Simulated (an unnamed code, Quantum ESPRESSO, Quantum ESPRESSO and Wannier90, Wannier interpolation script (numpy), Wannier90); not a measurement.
**Berry curvature and Hall response of Co**

Aim: the intrinsic anomalous Hall and Nernst conductivities of Co, and how far they are converged.

Program: Quantum ESPRESSO and Wannier90. Level of theory: PBE, plane waves, spinors with spin–orbit coupling; Wannier interpolation. Results are calculated unless marked as measured.

**What experiment says.** Anomalous Hall conductivity: 480 S/cm (counted along the magnetisation); hexagonal cobalt, as quoted in X. Wang, D. Vanderbilt, J. R. Yates and I. Souza, arXiv:0708.0858 (2007), Table II.

Most raw output is cut from this account.

**1. Set-up**

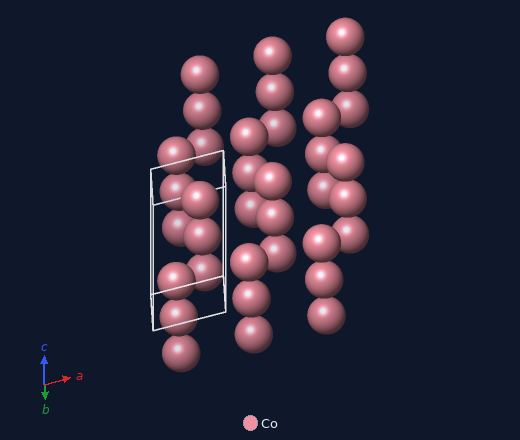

The cell as given, from a free direction (cobalt pink). 3×3×2 cells are drawn.

The cell is taken from the Crystallography Open Database. 

**2. The state with spin–orbit coupling**

Without spin–orbit coupling the anomalous Hall conductivity of a collinear magnet vanishes, so the run uses two-component states. It also sets the energy scale for the windows of the Wannier step. With the coupling on, the direction of the moments lowers the symmetry and decides which components may be finite.

Starting order: parallel moments, majority spin along (0.00, 0.00, 1.00).

Input file scf.in:

```
&control
  calculation = 'scf', prefix = 'w', outdir = './tmp', pseudo_dir = './pseudo'
/
&system
  ibrav = 0, nat = 2, ntyp = 1
  ecutwfc = 82
  occupations = 'smearing', smearing = 'fd', degauss = 0.003675
  nbnd = 55
  noncolin = .true., lspinorb = .true.
  starting_magnetization(1) = 0.159, angle1(1) = 0.0000, angle2(1) = 0.0000
/
&electrons
  conv_thr = 1e-09, mixing_beta = 0.4, mixing_mode = 'plain', electron_maxstep = 100
/
CELL_PARAMETERS angstrom
 2.50740000 0.00000000 0.00000000
 -1.25370000 2.17147210 0.00000000
 0.00000000 0.00000000 4.06990000
ATOMIC_SPECIES
 Co 1.0 Co.upf
ATOMIC_POSITIONS crystal
 Co 0.33333333 0.66666667 0.25000000
 Co 0.66666667 0.33333333 0.75000000
K_POINTS automatic
 10 10 5 0 0 0
```

On the command line:

```bash
> OMP_NUM_THREADS=1 mpirun -n 16 pw.x -nk 8 -in scf.in > scf.out
```

Wall time 25 s (16 MPI ranks of Arm Neoverse N1, shared host).

Numbers from this step:

```
Fermi energy           : 18.73 eV
magnetization          : 0, 0, 3.38 μB
absolute magnetization : 3.73 μB
```

Spin moment in the sphere by atom:

```
atom  x (μB)  y (μB)  z (μB)  size
 Co1    0.00    0.00    1.77  1.77
 Co2    0.00    0.00    1.77  1.77
```

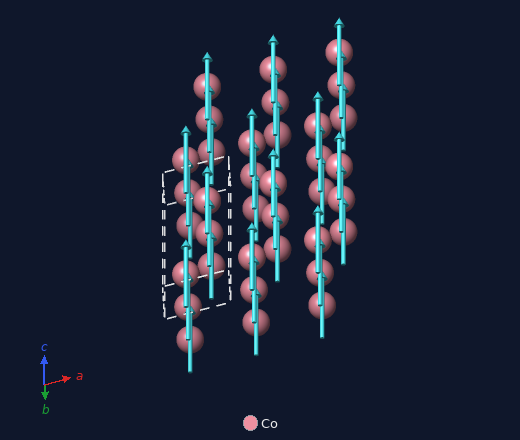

Spin moment in the sphere as arrows, the longest 1.77 μB. 3×3×2 cells are drawn.

The run ends ferromagnetic, in the typed pattern.

**3. States along a path**

A path that lies mostly off the mesh serves as the test of the interpolation.

Input file bands.in:

```
&control
  calculation = 'bands', prefix = 'w', outdir = './tmp', pseudo_dir = './pseudo', verbosity = 'low'
/
&system
  ibrav = 0, nat = 2, ntyp = 1
  ecutwfc = 82
  occupations = 'smearing', smearing = 'fd', degauss = 0.003675
  nbnd = 55
  noncolin = .true., lspinorb = .true.
  starting_magnetization(1) = 0.159, angle1(1) = 0.0000, angle2(1) = 0.0000
/
&electrons
  conv_thr = 1e-09, mixing_beta = 0.4, mixing_mode = 'plain', electron_maxstep = 100, diago_full_acc = .true.
/
CELL_PARAMETERS angstrom
 2.50740000 0.00000000 0.00000000
 -1.25370000 2.17147210 0.00000000
 0.00000000 0.00000000 4.06990000
ATOMIC_SPECIES
 Co 1.0 Co.upf
ATOMIC_POSITIONS crystal
 Co 0.33333333 0.66666667 0.25000000
 Co 0.66666667 0.33333333 0.75000000
K_POINTS crystal_b
6
 0.00000000 0.00000000 0.00000000 10
 0.50000000 -0.00000000 0.00000000 10
 0.33333333 0.33333333 0.00000000 10
 0.00000000 0.00000000 0.00000000 10
 0.00000000 0.00000000 0.50000000 10
 0.50000000 -0.00000000 0.50000000 10
```

On the command line:

```bash
> OMP_NUM_THREADS=1 mpirun -n 16 pw.x -nk 8 -in bands.in > bands.out
```

It took 12 s on 16 MPI ranks.

The run ended with an error.

**4. Non-self-consistent run**

This interface needs every point of a uniform mesh, without symmetry, and many empty states for the outer window.

Input file nscf.in:

```
&control
  calculation = 'nscf', prefix = 'w', outdir = './tmp', pseudo_dir = './pseudo', verbosity = 'low'
/
&system
  ibrav = 0, nat = 2, ntyp = 1
  ecutwfc = 82
  occupations = 'smearing', smearing = 'fd', degauss = 0.003675
  nbnd = 90
  noncolin = .true., lspinorb = .true.
  starting_magnetization(1) = 0.159, angle1(1) = 0.0000, angle2(1) = 0.0000
  nosym = .true., noinv = .true.
/
&electrons
  conv_thr = 1e-09, mixing_beta = 0.4, mixing_mode = 'plain', electron_maxstep = 100, diago_full_acc = .true.
/
CELL_PARAMETERS angstrom
 2.50740000 0.00000000 0.00000000
 -1.25370000 2.17147210 0.00000000
 0.00000000 0.00000000 4.06990000
ATOMIC_SPECIES
 Co 1.0 Co.upf
ATOMIC_POSITIONS crystal
 Co 0.33333333 0.66666667 0.25000000
 Co 0.66666667 0.33333333 0.75000000
K_POINTS crystal
144
 0.0000000000 0.0000000000 0.0000000000 0.00694444
 0.0000000000 0.0000000000 0.2500000000 0.00694444
 0.0000000000 0.0000000000 0.5000000000 0.00694444
 ... (the rest of the uniform mesh)
```

On the command line:

```bash
> OMP_NUM_THREADS=1 mpirun -n 16 pw.x -nk 8 -in nscf.in > nscf.out
```

Elapsed: 15 s, on 16 MPI ranks.

The run ended with an error.

The Davidson solver's overlap matrix lost its positive definiteness, a known stop of this solver when many empty states are asked for; the log doesn't name the cause. The step is repeated with the slower conjugate-gradient solver.

**5. States on the Wannier mesh**

The step is run again.

nscf.in: that of step 4 with these lines changed.

```diff
@@ -13,3 +13,3 @@
 &electrons
-  conv_thr = 1e-09, mixing_beta = 0.4, mixing_mode = 'plain', electron_maxstep = 100, diago_full_acc = .true.
+  conv_thr = 1e-09, mixing_beta = 0.4, mixing_mode = 'plain', electron_maxstep = 100, diago_full_acc = .true., diagonalization = 'cg'
 /
```

Elapsed: 4 min, on 16 MPI ranks; 64 min of CPU time.

**6. The interface to Wannier90**

Overlaps between neighbouring points give spreads and the position operator; the spin matrices serve the spin current.

Input file pw2wan.in:

```
&inputpp
  outdir = './tmp', prefix = 'w', seedname = 'w'
  write_mmn = .true., write_amn = .true., write_spn = .true., spn_formatted = .true.
/
```

On the command line:

```bash
> OMP_NUM_THREADS=1 mpirun -n 16 pw2wannier90.x -in pw2wan.in > pw2wannier90.out
```

It took 34 s on 16 MPI ranks.

**7. Subspace and localisation**

Wannier90 first disentangles the subspace, then fixes the gauge.

Input file w.win:

```
num_wann = 36
num_bands = 74
exclude_bands = 1-16
dis_win_max = 65.72
dis_froz_max = 21.73
dis_num_iter = 200
dis_conv_tol = 1e-7
dis_mix_ratio = 0.8
num_iter = 200
conv_tol = 1e-6
conv_window = 4
num_print_cycles = 50
guiding_centres = true
spinors = true
spn_formatted = true
write_u_matrices = true
begin projections
f=0.333333,0.666667,0.250000:s;p;d
f=0.666667,0.333333,0.750000:s;p;d
end projections
begin unit_cell_cart
ang
 2.50740000 0.00000000 0.00000000
 -1.25370000 2.17147210 0.00000000
 0.00000000 0.00000000 4.06990000
end unit_cell_cart
begin atoms_frac
Co 0.33333333 0.66666667 0.25000000
Co 0.66666667 0.33333333 0.75000000
end atoms_frac
mp_grid = 6 6 4
begin kpoints
 0.0000000000 0.0000000000 0.0000000000
 0.0000000000 0.0000000000 0.2500000000
 0.0000000000 0.0000000000 0.5000000000
 ... (the rest of the uniform mesh)
end kpoints
```

On the command line:

```bash
> OMP_NUM_THREADS=1 mpirun -n 16 wannier90.x w > wannier90.out
```

Numbers from this step:

| Property | Result |
| --- | --- |
| gauge-invariant spread | 20.08 Å² |
| diagonal spread | 0.02483 Å² |
| off-diagonal spread | 5.988 Å² |
| total spread | 26.09 Å² |

**8. Hall conductivity by postw90**

postw90 sums the same curvature point by point at zero temperature, here on a coarse mesh as a check of size and sign.

Input file w.win:

```
(the same file with)
berry = true
berry_task = ahc
berry_kmesh = 42 42 28
fermi_energy_min = 17.7296
fermi_energy_max = 19.7296
fermi_energy_step = 0.1
```

On the command line:

```bash
> OMP_NUM_THREADS=1 mpirun -n 16 postw90.x w > ahc.out
```

T = 0 K, mesh [42, 42, 28]. The anomalous Hall conductivity by shift of the Fermi energy, zero at the Fermi energy typed for the model:

```
shift of the Fermi energy (eV)  yz (S/cm)  zx (S/cm)  xy (S/cm)
                        -1.000       91.6        150      -1364
                        -0.900      -87.1      -91.8      -2472
                        -0.800       77.5       -169      -2842
                        -0.700        1.9       15.3      -80.4
                        -0.600      -57.9      -44.8      -1805
                        -0.500       -220       -111      -1071
                        -0.400        188       -0.2       -642
                        -0.300      -20.7      -14.7       -318
                        -0.200       18.3       -3.7       -608
                        -0.100      -14.4      -27.9       -472
                         0.000       3822        202       -425
                         0.100        262       12.7       -448
                         0.200        123        350       -374
                         0.300       -1.7        0.9       -258
                         0.400        2.7       10.6       -284
                         0.500        0.9       10.3      -29.6
                         0.600       -3.6          8         49
                         0.700       -1.6       10.7        194
                         0.800        -78      -30.1        275
                         0.900       57.6        278        325
                         1.000      -10.1       -153       -296
```

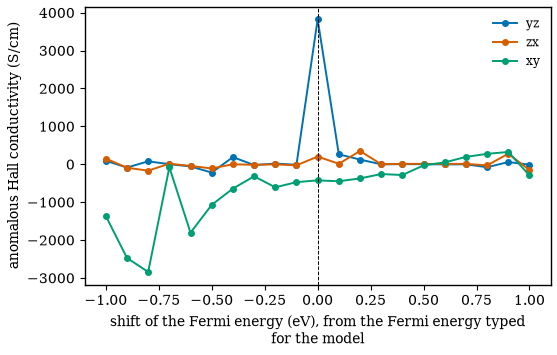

Anomalous Hall conductivity against shift of the Fermi energy.

The scan is centred on the Fermi energy typed for the model. At zero temperature and on this coarse mesh it is a rough check.

**9. Berry-phase sums**

The Berry curvature peaks sharply where spin–orbit coupling splits states near the Fermi energy, so the sum is repeated on finer meshes, and a temperature smooths the occupation step.

A script takes Wannier90's subspace and gauge as they are, with no iterations of its own, and reads the exact spin matrices. Pairs of states closer than 0.02 eV are damped in the spin and orbital sums (the key broadening serves the optics alone). Meshes are rounded to multiples of the Wannier mesh, and the results are averaged over the point group, which imposes its zeros and equalities. Vectors are given as (σ_yz, σ_zx, σ_xy). The axis is that of the majority spin, which the programs print as a positive magnetization (up less down electrons); the magnetic moment of electrons points against their spin, so papers that count along it give the other sign.

Input file berry.in:

```
seed = w
model = wannier90
reduce_mesh = true
fermi_energy = 18.72960
temperature = 300
threads = 16
electrons = 18
moments = 0.000 -0.000 1.770  -0.000 0.000 1.770
meshes = 42 42 28  90 90 60  132 132 88
outer_window = 9.59 65.72
frozen_window = 9.59 21.73
broadening = 0.05
plane = -0.0 -0.5 -0.5  0 1 0  0 0 1
plane_points = 61
node_window = 0.2
node_mesh = 14
```

On the command line:

```bash
> python berry.py berry.in
```

It took 1.9 min on 16 threads; peak memory 0.6 GiB.

The model could not be held against a path, so its sums are not taken as properties.

This step gave:

```
least singular value of the projections : 0.2572
```

**10. Spin Hall conductivity by postw90**

postw90 gives one component by its own formula, as a check of size and sign.

Input file w.win:

```
(the same file with)
berry = true
berry_task = shc
shc_method = qiao
berry_kmesh = 42 42 28
shc_alpha = 3
shc_beta = 1
shc_gamma = 2
kubo_adpt_smr = false
kubo_smr_fixed_en_width = 0.1
fermi_energy_min = 17.7296
fermi_energy_max = 19.7296
fermi_energy_step = 0.1
```

On the command line:

```bash
> OMP_NUM_THREADS=1 mpirun -n 16 postw90.x w > shc.out
```

The component asked for, y:zx, has its spin off the axis of the moments.

T = 0 K, mesh [42, 42, 28]. Spin Hall conductivity, y:zx against shift of the Fermi energy, zero at the Fermi energy typed for the model:

```
shift of the Fermi energy (eV)  spin Hall conductivity, y:zx ((hbar/e) S/cm)
                        -1.000                                           106
                        -0.900                                           775
                        -0.800                                          1937
                        -0.700                                          1535
                        -0.600                                           367
                        -0.500                                           138
                        -0.400                                           102
                        -0.300                                          90.6
                        -0.200                                          56.3
                        -0.100                                          30.7
                         0.000                                          31.7
                         0.100                                          61.6
                         0.200                                         -18.5
                         0.300                                          71.7
                         0.400                                          69.6
                         0.500                                           150
                         0.600                                           225
                         0.700                                           382
                         0.800                                          1052
                         0.900                                           899
                         1.000                                          2231
```

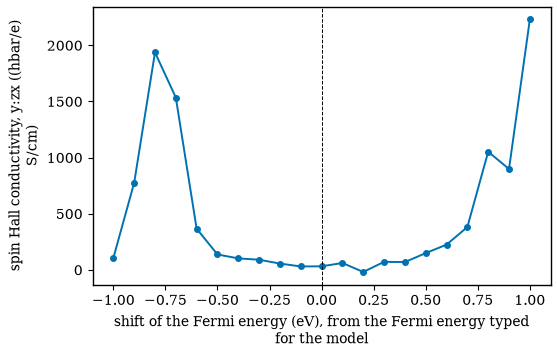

Spin Hall conductivity, y:zx against shift of the Fermi energy.

The scan is centred on the Fermi energy typed for the model. At zero temperature and on this coarse mesh it is a rough check.

**11. Outcome**

```
Hall conductivities : none obtained
```

No Hall value is taken from this chain: the model could not be checked on a path, as told above.

[Logs and program files are shortened in this print: banners, set-up blocks, solver, clock and traceback lines can be left out without a mark of their own.]

[Logs are printed without paths, hosts, clocks, repeated set-up lines and the standing remarks that a program may print on its own settings, such as how far it seeks lower states.]

[Hosts, paths, dates, database ids (printed as entryN), source tags and the programs' standing remarks are cut or masked in the printed files.]

[Where a cell is said to come from a database of computed structures, the database is the Materials Project.]

[Lattice constants of own cells that a recipe calls measured were typed without a cited source.]

[This study's Quantum ESPRESSO runs used version 7.5.]
